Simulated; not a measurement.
Run report: Zr, single-point calculation

- system: Zr (Im-3m, 1 atom in the cell)
- method: DFT, r2SCAN, plane waves, PAW, no spin polarisation

The structure derives from an entry of the Crystallography Open Database. Figures and captions count atoms from 1; the log counts them from 0 in places.

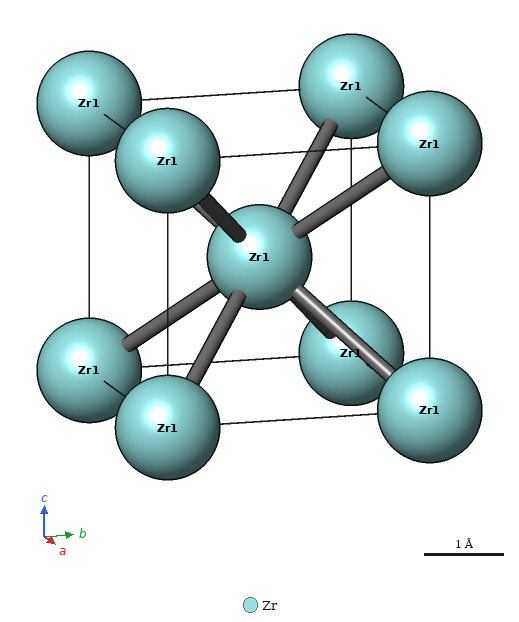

*The structure (ball-and-stick view of the cell 2 times as large as that of the calculation, set on its symmetry axes, seen slightly off an axis; atoms are numbered from 1 in the order of the input).*

## Key numbers

- outcome: converged
- space group (tolerance 0.01 Å): Im-3m (229)
- electrons treated: 12
- free energy: −4194.8674 eV
- Fermi energy: 15.306 eV
- gap on the k-point mesh: none (metallic)
- pressure: 7.87 GPa
- largest force (length of the vector): under 0.001 eV/Å
- hardware: 1 thread of an x86-64 CPU, shared host
- wall time: 1.9 s
- peak memory: 0.52 GiB

## Remarks

Settings chosen away from the usual ones: scf.lower_state_search set to light; basis.xc_grid set to 3. The cell is under a pressure of 7.9 GPa at this level, so it is not at its equilibrium volume.

## The input
```yaml
crystal:
  lattice:
    - [-1.7436092, 1.7436092, 1.7436092]
    - [1.7436092, -1.7436092, 1.7436092]
    - [1.7436092, 1.7436092, -1.7436092]
  atoms:
    - { symbol: Zr, position: [0.0, 0.0, 0.0] }
basis:
  ecutwfc: 500
  xc_grid: 3
kpoints:
  mp_grid: { grid: [16, 16, 16] }
hamiltonian:
  xc: r2scan
scf:
  occupations: { method: gaussian, width: 0.1 }
  lower_state_search: light
output:
  forces: true
  eigenvalues: true
  stress: true
```

Run as:
```bash
dft run input.yaml --threads 1 --pin off --max-ram 1331MiB --backend cpu --events-out ev --progress --plain --runs-dir out
```

## The program's output
```
Engine: dft, x86_64-unknown-linux-gnu
Pseudopotentials: kind: paw
Pseudopotential: Zr, paw, valence charge 12, recommended cutoff 500 eV (meta_gga), Zr.paw
Functional definition: r2SCAN
  parameter k0 = 0.174
  parameter k1 = 0.065
  parameter a1 = 4.9479
  exchange = r2scan_x(k0 = k0, k1 = k1, a1 = a1)
  correlation = r2scan_c
Crystal: 1 atoms, lattice volume = 21.203 Å³
Basis set: ecut = 500 eV, 555 PW (Γ), exchange–correlation on 72×72×72 points (27 copies of the dense FFT grid, shifted against one another)
Bands: 10, of which v1, the nominal top of the filled ones, is band 6 counted from 1 (5 counted from 0)
Symmetry: 48 space group operations
Space group: Im-3m (ITA 229), of the structure as read, at distance tolerance 2.8e-5 Å
k-points: 145 of 4096
Non-local potential: Zr, projectors of the file, l = 0: 3, l = 1: 2, l = 2: 2, l = 3: 2
PAW form: soft (Blöchl's): semilocal exchange-correlation on the pseudo side does not see the compensation charge
PAW frozen core: Zr, regenerated for the run's functional (the file was generated under x = pbe(κ = 0.804, μ = 0.2195149727645171), c = pbe(β = 0.06672455060314922))
PAW one-centre angular grid: Zr, 590 points (default); XC on 160 Gauss nodes
Initial density: superposition of atomic densities (neutral atoms: chi_scale 0, normalization atom), corrected by the library's trained network
Initial wavefunctions: pseudopotential atomic-orbital guess
Functional: x = r2scan, c = r2scan; τ floored in thin density (d = 2e-4 eV/Å³)
SCF iter   1: F=—  HF=-4194.829718 eV  |F-HF|=—  |Δ(HF+E_count)|=         —  Δρ=6.79e-3  dr2=5.44e-3  dr2_τ=5.88e-3  ethr=1.77e-3  ⟨swp⟩=5.0  Hψ=8356  notcnv=0
preconditioner: auto → none  [metal: Δε(μ)=0.008 eV  Ē_g=5.751 eV  σ=0.100 eV  W_gap=0.04  n_scr=0 (ndim 8)  ℏωp=16.1 eV  f_vac=0.000  D(μ)=1.74/eV (n_scr^D=18)]
SCF iter   2: F=—  HF=-4194.866119 eV  |F-HF|=—  |Δ(HF+E_count)|=   3.64e-2  Δρ=3.12e-3  dr2=7.31e-4  dr2_τ=2.54e-4  ethr=4.53e-5  ⟨swp⟩=2.0  Hψ=3935  notcnv=0  defer=14
SCF iter   3: F=—  HF=-4194.867326 eV  |F-HF|=—  |Δ(HF+E_count)|=   1.21e-3  Δρ=8.75e-4  dr2=5.44e-5  dr2_τ=1.20e-5  ethr=6.09e-6  ⟨swp⟩=2.5  Hψ=2270  notcnv=0  defer=14
SCF iter   4: F=—  HF=-4194.867431 eV  |F-HF|=—  |Δ(HF+E_count)|=   1.05e-4  Δρ=1.38e-4  dr2=2.78e-6  dr2_τ=9.08e-8  ethr=4.53e-7  ⟨swp⟩=2.7  Hψ=2201  notcnv=0  defer=14
SCF iter   5: F=—  HF=-4194.867433 eV  |F-HF|=—  |Δ(HF+E_count)|=   1.70e-6  Δρ=7.82e-5  dr2=8.62e-7  dr2_τ=2.41e-8  ethr=2.31e-8  ⟨swp⟩=1.3  Hψ=1648  notcnv=0  defer=14
SCF iter   6: F=-4194.867434 eV  HF=-4194.867434 eV  |F-HF|=1.96e-8  |Δ(HF+E_count)|=   7.34e-7  Δρ=1.81e-5  dr2=4.55e-8  dr2_τ=2.80e-9  ethr=8.33e-10  ⟨swp⟩=3.3  Hψ=6086  notcnv=0
SCF 1 converged in 6 iterations: F = -4194.867434 eV  dr2 = 4.55e-8
  greatest PAW one-centre occupation: 0.989 electrons in one spin orbital (limit 2), on the Zr atom at site 0 (counted from 0), in its partial waves of l = 0
SCF converged after 6 iterations
Free energy (F): -4194.867434 eV
Harris-Foulkes:  -4194.867434 eV  (|F-HF|=1.96e-8)
Internal energy: -4194.858429 eV  (E = F + TS)
E sigma→0 (E₀):  -4194.862931 eV
Entropy (-TS):   -0.009005 eV (-9.005 meV/atom)
Fermi energy:    15.306262 eV
--- Per-component energies (eV) ---
  E_band       = -85.744491
  E_kinetic    = 334.715762
  E_local      = -581.152707  (includes V_loc(G=0)·N_el)
  E_nonlocal   = 80.839870
  E_hartree    = 180.309767
  E_xc         = -156.030913
  E_vxc        = -211.840111  (∫ρ·V_xc dr)
  E_paw        = -2971.405864  (= ΣΔE_a)
  E_vpaw       = -81.548176  (= ΣTr[D̂ρ^β])
  E_aug_tail   = 0.000012  (compensation charges beyond the density's cutoff)
  E_vtau       = 12.622834  (kinetic-family band-sum trace: ∫τ·v_τ [+ j·A + Jᵃ·Aᵃ] dr)
  E_ewald      = -1081.969614
  E_core_change = -0.164742  (= ΣΔE_core)
  E_smearing   = -0.009005  (= −TS)
  E_closure    = -0.000000  (closes the sum)
  Σ components = -4194.867434   (vs F -4194.867434, Δ=0.00e0)
--- Forces (eV/Å), atoms counted from 1 ---
  atom   1  Zr    -0.00000000    -0.00000000    -0.00000000
  max |Σ_I F_I| component: 1.03e-32 eV/Å
--- Stress (GPa, compression-positive) ---
        7.873857       0.000000       0.000000
       -0.000000       7.873857      -0.000000
        0.000000       0.000000       7.873857
  P = ⅓ Tr σ = 7.8739 GPa (78.739 kbar)
--- Band table (eV; the first three rows and the last of 145) ---
  k-point 0: bands = ["-34.6952", "-11.3374", "-11.3374", "-11.3374", "9.4964", "16.6671", "16.6671", "16.6671", "19.4531", "19.4531"]
  k-point 1: bands = ["-34.6863", "-11.3938", "-11.3538", "-11.3380", "9.6524", "16.5566", "16.6274", "16.8164", "19.2744", "19.4484"]
  k-point 2: bands = ["-34.6608", "-11.5522", "-11.4003", "-11.3397", "10.0960", "16.2608", "16.4576", "17.2576", "18.9529", "19.4484"]
  k-point 144: bands = ["-34.2918", "-12.2452", "-12.2452", "-12.2452", "12.1606", "12.1606", "21.8533", "21.8533", "21.8533", "23.9033"]
```

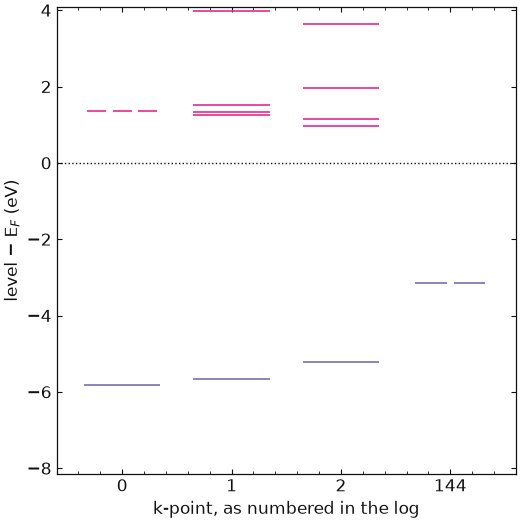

*Kohn–Sham levels near the Fermi level (dotted) at the few k-points that the log prints; levels within 0.02 eV of each other stand side by side.*

The system is metallic on the full mesh.
